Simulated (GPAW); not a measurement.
**How the form of the self-energy moves the gap of LiBr (Fm-3m)**

Aim: compare treatments of exchange, screening and correlation for the gap of LiBr (Fm-3m).

Main program and level: GPAW 26.7.0; PBE and many-body steps on it, plane waves.

## 1. Set-up

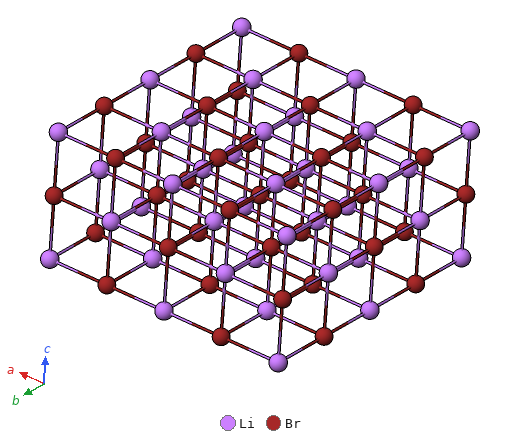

Start, viewed from a free direction; lithium purple, bromine red. 2×2×1 cells are drawn. This picture shows the conventional cell, with its axes. Some periodic images of atoms are drawn too.

Coordinates:

```cif
data_structure
_symmetry_space_group_name_H-M 'Fm-3m'
_symmetry_Int_Tables_number 225
_cell_length_a 5.5013
_cell_length_b 5.5013
_cell_length_c 5.5013
_cell_angle_alpha 90.000
_cell_angle_beta 90.000
_cell_angle_gamma 90.000
_cell_volume 166.49
loop_
_atom_site_label
_atom_site_type_symbol
_atom_site_symmetry_multiplicity
_atom_site_Wyckoff_symbol
_atom_site_fract_x
_atom_site_fract_y
_atom_site_fract_z
_atom_site_occupancy
Li1 Li 4 a 0.00000 0.00000 0.00000 1
Br1 Br 4 b 0.50000 0.00000 0.00000 1
```

The cell and positions come from the Crystallography Open Database and are kept as given unless a step says otherwise.

## 2. Empty states on the mesh, 4×4×4 mesh, 142 bands

This step: GPAW 26.7.0; DFT, PBE, plane waves, PAW.

The sums over transitions need many empty states on a uniform mesh; this step solves for them.

run.py reads:

```python
import json
import numpy as np
from gpaw.mpi import world
from gpaw import GPAW

calc = GPAW('gs.gpw').fixed_density(kpts={'size': (4, 4, 4), 'gamma': True},
    parallel={'domain': 1, 'band': 1},
    txt='nscf.txt')
calc.diagonalize_full_hamiltonian(nbands=142)
calc.write('full.gpw', mode='all')
res = {}
kpts = calc.get_ibz_k_points()
res['kpts'] = kpts
res['eigenvalues'] = [calc.get_eigenvalues(kpt=k) for k in range(len(kpts))]
res['n_electrons'] = calc.get_number_of_electrons()

if world.rank == 0:
    with open('result.json', 'w') as f:
        json.dump(res, f, default=lambda x: x.tolist())
```

Command:

```sh
$ mpirun -n 4 gpaw python run.py
```

Numbers of over 12 decimals in the logs are rounded to 6 here.

Output:

```text
Diagonalizing LCAO Hamiltonian
Converting LCAO to pw mode
convergence criteria:
- Maximum integral of absolute [eigenst]ate change: 4e-08 eV^2 / valence electron
maximum number of iterations: 100

SCF iterations
|iter     |     time |      energy | eigst |  dens |
|iter:   1|  |             | +0.87 |       |
|iter:   2|  |             | -0.40 |       |
|iter:   3|  |             | -1.21 |       |
|iter:   4|  |             | -1.50 |       |
|iter:   5|  |             | -3.52 |       |
|iter:   6|  |             | -5.25 |       |
|iter:   7|  |             | -6.28 |       |
|iter:   8|  |             | -7.79c|       |
SCF steps: 8
  __  _  _
 | _ |_)|_||  |
 |__||  | ||/\| - 26.7.0

Input parameters:
  mode=PW(ecut=600.0),
  convergence={'density': 1e-06, 'bands': -3},
  gpts=array([24, 24, 24]),
  kpts=MonkhorstPack(size=(4, 4, 4), gamma=True),
  maxiter=100,
  nbands=11,
  occupations=Occupations(name='fermi-dirac', width=0.001, fixmagmom=False),
  parallel={'domain': 1, 'band': 1},
  xc=XC(name='PBE')
Matrix size: 1411x1411
# Writing to full.gpw (mode='all')
  [... matrices ...]

timing:  # [seconds]
  Total: 4.968  # ━━━━━━━━━━━━━━━━━━━━━━━━━━━━━━━━━━━━━━━━━━━━━━━━━━━━━━━━━━━
```

It took 7.8 s on 4 MPI ranks of Arm Neoverse V2, shared host; peak memory 1.2 GiB; 31 s of CPU time.

This step gave:

| Item | Value |
| --- | --- |
| gap | 4.936 eV |
| k of the valence top | 0, 0, 0 |
| k of the conduction bottom | 0, 0, 0 |
| least direct gap | 4.936 eV |
| k points computed | 8 |
| lowest point of the top converged band, above the valence top | 122.3812 eV |

On this mesh the gap is 4.936 eV.

## 3. G0W0, Godby-Needs plasmon pole

Now the one-shot GW correction: screening in the RPA, then the self-energy of the levels asked for.

This step: G0W0 with a vertex from the rALDA kernel on PBE, plane waves, PAW.

run.py reads:

```python
import json
import numpy as np
from gpaw.mpi import world
from gpaw.response.g0w0 import G0W0

gw = G0W0('full.gpw',
    filename='gw',
    kpts=[0],
    bands=(2, 6),
    ecut=125,
    nbands=132,
    integrate_gamma='WS',
    ppa=True,
    xc='rALDA',
    fxc_mode=None,
    fxc_modes=['GWP', 'GWS', 'GWG'],
    do_GW_too=True)
gw.calculate()
res = {mode: {k: v for k, v in r.items() if k != 'sigma_eskwn'}
       for mode, r in gw.all_results.items()}

if world.rank == 0:
    with open('result.json', 'w') as f:
        json.dump(res, f, default=lambda x: x.tolist())
```

Command:

```sh
$ mpirun -n 4 gpaw python run.py
```

Output:

```text
Using integrator: PointIntegrator
FrequencyGridDescriptor(from 0.000+0.000j to 0.000+27.211j eV, 2 points)
Nonperiodic BCs:  [False False False]
Using integrator: PointIntegrator
FrequencyGridDescriptor(from 0.000+0.000j to 0.000+27.211j eV, 2 points)
Nonperiodic BCs:  [False False False]
  ___  _ _ _
 |   || | | |
 | | || | | |
 |__ ||_____|
 |___|

BZ k-points: Symmetries present (total): 48

  [... matrices ...]
64 k-points: 4 x 4 x 4 Monkhorst-Pack grid + [1/8,1/8,1/8]
8 k-points in the irreducible part of the Brillouin zone
       k-points in crystal coordinates                weights
   0:     0.00000000    0.00000000    0.00000000          1/64
   1:     0.25000000    0.25000000    0.00000000          6/64
   2:     0.25000000    0.25000000    0.25000000          8/64
   3:     0.50000000    0.25000000   -0.25000000          6/64
   4:     0.50000000    0.25000000    0.25000000         12/64
   5:     0.50000000    0.50000000    0.00000000          3/64
   6:     0.50000000    0.50000000    0.25000000         24/64
   7:     0.50000000    0.50000000    0.50000000          4/64

Distributing spins, k-points and bands (1 x 1 x 4) over 4 processes
Number of blocks: 1

Quasi particle states:
k-points (IBZ indices): [0]
Band range: (2, 6)
  [... matrices ...]
Computational parameters:
Plane wave cut-off: 125 eV
Number of bands: 132
Coulomb cutoff: None
Broadening: 0.1 eV

fxc modes: GW, GWG, GWP, GWS
Kernel: rALDA
Using Godby-Needs plasmon-pole approximation:
  Fitting energy: i*E0, E0 = 1.000 Hartree
Summing all q:

Calculating screened Coulomb potential
No Coulomb truncation
FrequencyGridDescriptor(from 0.000+0.000j to 0.000+27.211j eV, 2 points)
Removing empty qpoint cache files...

Calculating chi0 body with:
    Ground state adapter containing:
    Number of spins: 1
    Number of kpoints: 64
    Number of irreducible kpoints: 8
    Number of completely occupied states: 4
    Number of partially occupied states: 4
    Occupied states memory: 0.84375 M / cpu

    Linear response parametrization:
    q_c: [0.0, 0.0, 0.0]
    Number of frequency points: 2
    Planewave cutoff: 125.0
    Number of bands: 132
    Number of planewaves: 137
    Broadening (eta): 1e-06
    comm.size: 4
    kncomm.size: 4
    blockcomm.size: 1

    Memory estimate of potentially large arrays:
        chi0_wGG: 0.572784 M / cpu
Integrating chi0 body.

Symmetries of q_c:
    Direct symmetries (Uq -> q): 48
    Indirect symmetries (TUq -> q): 0
In total 48 allowed symmetries.

  [... matrices ...]
8 groups of equivalent kpoints. 87.5% reduction.

Integral kind: response function
Integrating chi0 head and wings.

Symmetries of q_c:
    Direct symmetries (Uq -> q): 48
    Indirect symmetries (TUq -> q): 0
In total 48 allowed symmetries.

  [... matrices ...]
8 groups of equivalent kpoints. 87.5% reduction.

Integral kind: response function wings
Calculating rALDA kernel at 125.0 eV cutoff
q point 0 complete
q point 1 complete
q point 2 complete
q point 3 complete
q point 4 complete
q point 5 complete
q point 6 complete
q point 7 complete

Calculating chi0 body with:
    Ground state adapter containing:
    Number of spins: 1
    Number of kpoints: 64
[... the further q-points ...]

Results:
f:      Occupation numbers
eps:     KS-eigenvalues [eV]
vxc:     KS vxc [eV]
exx:     Exact exchange [eV]
sigma:   Self-energies [eV]
dsigma:  Self-energy derivatives
Z:       Renormalization factors
qp:      QP-energies [eV]

k-point 0 (0): (0.000, 0.000, 0.000)                GWP
band       f     eps     vxc     exx   sigma  dsigma       Z      qp
                                                                  GWP
   2   1.000   0.844 -16.264 -19.872   1.793  -0.243   0.804  -0.615
   3   1.000   0.844 -16.264 -19.872   1.793  -0.243   0.804  -0.615
   4   0.000   5.781 -10.392  -6.204  -3.559  -0.197   0.835   6.305
   5   0.000  11.387  -9.104  -4.408  -3.933  -0.191   0.839  12.027
                                                                  GWS
   2   1.000   0.844 -16.264 -19.872   2.130  -0.213   0.825  -0.375
   3   1.000   0.844 -16.264 -19.872   2.130  -0.213   0.825  -0.374
[...]
GWG
[...]
GW
[...]
3   1.000   0.844 -16.264 -19.872   1.770  -0.228   0.814  -0.652
   4   0.000   5.781 -10.392  -6.204  -3.375  -0.183   0.845   6.467
   5   0.000  11.387  -9.104  -4.408  -3.722  -0.204   0.831  12.196
```

It took 81 s on 4 MPI ranks; peak memory 2.7 GiB.

Numbers from this step:

```yaml
gap_with_the_vertex_in_the_polarisability: 6.921 eV
gap_with_the_vertex_in_the_self_energy: 7.337 eV
gap_with_the_vertex_in_both: 7.156 eV
g0w0_gap_on_the_points_computed: 7.119 eV
least_direct_g0w0_gap_on_the_computed_points: 7.119 eV
z_at_the_valence_top: 0.8143
z_at_the_conduction_bottom: 0.8451
starting_gap_on_the_mesh: 4.936 eV
k_of_the_valence_top: 0, 0, 0
k_of_the_conduction_bottom: 0, 0, 0
```

The gap on the mesh goes from 4.94 eV to 7.12 eV, a correction of +2.18 eV.

## 4. G0W0 with rALDA vertex

Changes to run.py since step 3:

```diff
@@ -9,4 +9,4 @@
     bands=(2, 6),
-    ecut=125,
-    nbands=132,
+    ecut=75,
+    nbands=61,
     integrate_gamma='WS',
@@ -14,5 +14,3 @@
     xc='rALDA',
-    fxc_mode=None,
-    fxc_modes=['GWP', 'GWS', 'GWG'],
-    do_GW_too=True)
+    fxc_mode='GWG')
 gw.calculate()
```

Command:

```sh
$ mpirun -n 4 gpaw python run.py
```

Output:

```text
Using integrator: PointIntegrator
FrequencyGridDescriptor(from 0.000+0.000j to 0.000+27.211j eV, 2 points)
Nonperiodic BCs:  [False False False]
Using integrator: PointIntegrator
FrequencyGridDescriptor(from 0.000+0.000j to 0.000+27.211j eV, 2 points)
Nonperiodic BCs:  [False False False]
  ___  _ _ _
 |   || | | |
 | | || | | |
 |__ ||_____|
 |___|

BZ k-points: Symmetries present (total): 48

  [... matrices ...]
64 k-points: 4 x 4 x 4 Monkhorst-Pack grid + [1/8,1/8,1/8]
8 k-points in the irreducible part of the Brillouin zone
       k-points in crystal coordinates                weights
   0:     0.00000000    0.00000000    0.00000000          1/64
   1:     0.25000000    0.25000000    0.00000000          6/64
   2:     0.25000000    0.25000000    0.25000000          8/64
[...]
6:     0.50000000    0.50000000    0.25000000         24/64
   7:     0.50000000    0.50000000    0.50000000          4/64

Distributing spins, k-points and bands (1 x 1 x 4) over 4 processes
Number of blocks: 1

Quasi particle states:
k-points (IBZ indices): [0]
Band range: (2, 6)
  [... matrices ...]
Computational parameters:
Plane wave cut-off: 75 eV
Number of bands: 61
Coulomb cutoff: None
Broadening: 0.1 eV

fxc modes: GWG
Kernel: rALDA
Using Godby-Needs plasmon-pole approximation:
  Fitting energy: i*E0, E0 = 1.000 Hartree
Summing all q:

Calculating screened Coulomb potential
No Coulomb truncation
FrequencyGridDescriptor(from 0.000+0.000j to 0.000+27.211j eV, 2 points)
Removing empty qpoint cache files...

Calculating chi0 body with:
    Ground state adapter containing:
    Number of spins: 1
    Number of kpoints: 64
    Number of irreducible kpoints: 8
    Number of completely occupied states: 4
    Number of partially occupied states: 4
    Occupied states memory: 0.84375 M / cpu

    Linear response parametrization:
    q_c: [0.0, 0.0, 0.0]
    Number of frequency points: 2
    Planewave cutoff: 75.0
    Number of bands: 61
    Number of planewaves: 59
    Broadening (eta): 1e-06
    comm.size: 4
    kncomm.size: 4
    blockcomm.size: 1

    Memory estimate of potentially large arrays:
        chi0_wGG: 0.106232 M / cpu
Integrating chi0 body.

Symmetries of q_c:
    Direct symmetries (Uq -> q): 48
    Indirect symmetries (TUq -> q): 0
In total 48 allowed symmetries.

  [... matrices ...]
8 groups of equivalent kpoints. 87.5% reduction.

Integral kind: response function
Integrating chi0 head and wings.

Symmetries of q_c:
    Direct symmetries (Uq -> q): 48
    Indirect symmetries (TUq -> q): 0
In total 48 allowed symmetries.

  [... matrices ...]
8 groups of equivalent kpoints. 87.5% reduction.

Integral kind: response function wings
Calculating rALDA kernel at 75.0 eV cutoff
q point 0 complete
q point 1 complete
q point 2 complete
[...]
q point 6 complete
q point 7 complete

Calculating chi0 body with:
    Ground state adapter containing:
    Number of spins: 1
    Number of kpoints: 64
    Number of irreducible kpoints: 8
[... the further q-points ...]

Results:
f:      Occupation numbers
eps:     KS-eigenvalues [eV]
vxc:     KS vxc [eV]
exx:     Exact exchange [eV]
sigma:   Self-energies [eV]
dsigma:  Self-energy derivatives
Z:       Renormalization factors
qp:      QP-energies [eV]

k-point 0 (0): (0.000, 0.000, 0.000)                GWG
band       f     eps     vxc     exx   sigma  dsigma       Z      qp
                                                                  GWG
   2   1.000   0.844 -16.264 -19.872   2.331  -0.221   0.819  -0.201
   3   1.000   0.844 -16.264 -19.872   2.331  -0.221   0.819  -0.201
   4   0.000   5.781 -10.392  -6.204  -2.898  -0.168   0.856   6.884
   5   0.000  11.387  -9.104  -4.408  -3.158  -0.177   0.849  12.693
```

Wall time 22 s (4 MPI ranks); peak memory 1.7 GiB.

This step gave:

| Property | Result |
| --- | --- |
| quasiparticle gap on the points computed | 7.085 eV |
| least direct quasiparticle gap on the computed points | 7.085 eV |
| Z at the valence top | 0.8191 |
| Z at the conduction bottom | 0.8561 |
| starting gap on the mesh | 4.936 eV |
| k of the valence top | 0, 0, 0 |
| k of the conduction bottom | 0, 0, 0 |

Against G0W0 in GPAW (4×4×4 mesh, 132 bands, screening to 125 eV, Godby-Needs plasmon pole), the gap moves by −0.034 eV.

## 5. The runs together

Times are wall times on 4 MPI ranks of Arm Neoverse V2, shared host, good to a factor of about two.

| run | mesh | bands | screening cutoff (eV) | DFT gap (eV) | gap on the mesh (eV) | direct (eV) | time |
| --- | --- | --- | --- | --- | --- | --- | --- |
| G0W0, Godby-Needs plasmon pole | 4×4×4 | 132 | 125 | 4.936 | 7.119 | 7.119 | 81 s |
| G0W0 with rALDA vertex | 4×4×4 | 61 | 75 | 4.936 | 7.085 | 7.085 | 22 s |

## 6. Outcome

* G0W0, Godby-Needs plasmon pole: 7.119 eV
* G0W0 with rALDA vertex: 7.085 eV
* known limits: not at the basis limit; no spin-orbit coupling; coarse k mesh

G0W0 with rALDA vertex: −0.034 eV against G0W0, Godby-Needs plasmon pole, at other bands or cutoff, so not like for like. With the rALDA kernel as a vertex the gap is 6.92 eV (in the polarisability), 7.34 eV (in the self-energy) and 7.16 eV (in both), against 7.12 eV without. Bands and cutoff are finite, so the gap is not at the basis limit. The miss can reach some tenths of an eV and take either sign; the mesh is an error of its own. These stock PAW sets were not made for GW; the filled d or f shell of Br lies in the frozen core, which bears on start and correction. In the G0W0 runs levels were corrected at 1 k point alone, so a gap called «on the mesh» is the least over those, and an edge elsewhere would be missed. The 4×4×4 mesh is coarse for this cell, which bears on the long-range parts of exchange and screening. The many-body steps are scalar-relativistic: spin-orbit coupling is not in them.

[Paths, hosts, dates, memory and timing lines, banners, echoed tables and standing remarks are left out of the program output.]

[Logs are printed without paths, hosts, clocks, repeated set-up lines and the standing remarks that a program may print on its own settings, such as how far it seeks lower states.]

[Runs of the session that timed out or met a known fault of the program may be left out.]

[Hosts, paths, dates, database ids (printed as entryN), source tags and the programs' standing remarks are cut or masked in the printed files.]
